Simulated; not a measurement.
# BaThO₃: a phonon dispersion with imaginary modes

BaThO₃, cubic, space group Pm3̄m (No. 221), a = 4.480 Å. Frequencies computed with PBEsol by linear response on a 4 × 4 × 4 mesh of wavevectors.

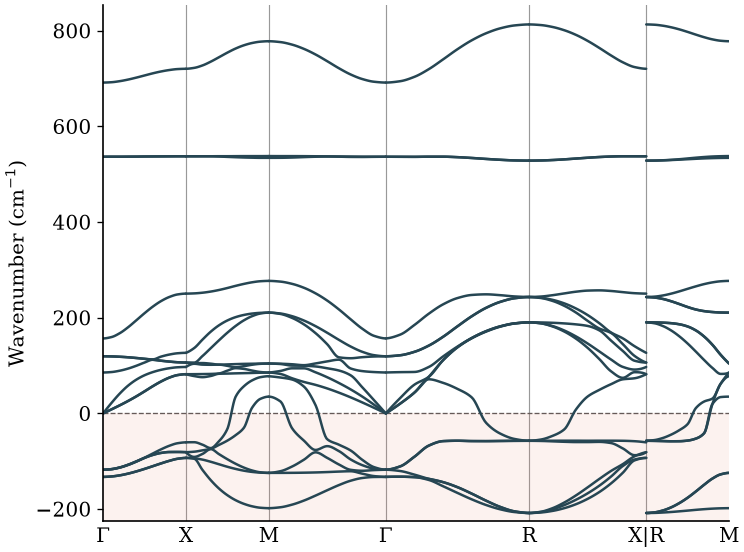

What lies below zero in the plot are imaginary frequencies. Six branches dip below zero; the softest mode has 208i cm⁻¹, at R. In the harmonic approximation the energy therefore falls when the atoms are displaced along that mode, so this structure of BaThO₃ isn't a minimum of the energy with PBEsol. In it O has 100 % of the kinetic energy. Interpolated over the whole Brillouin zone, roughly 33 % of the modes are imaginary. Whether the structure survives at higher temperature isn't settled by this: that takes anharmonic calculations.

Cost of the run (DFPT phonons, PBEsol, BaThO3, 5 atoms, k-mesh 8×8×8, cutoff 420 eV, q-mesh 4×4×4): 8.9 min of wall time on 8 threads of Arm Neoverse V1, shared host.
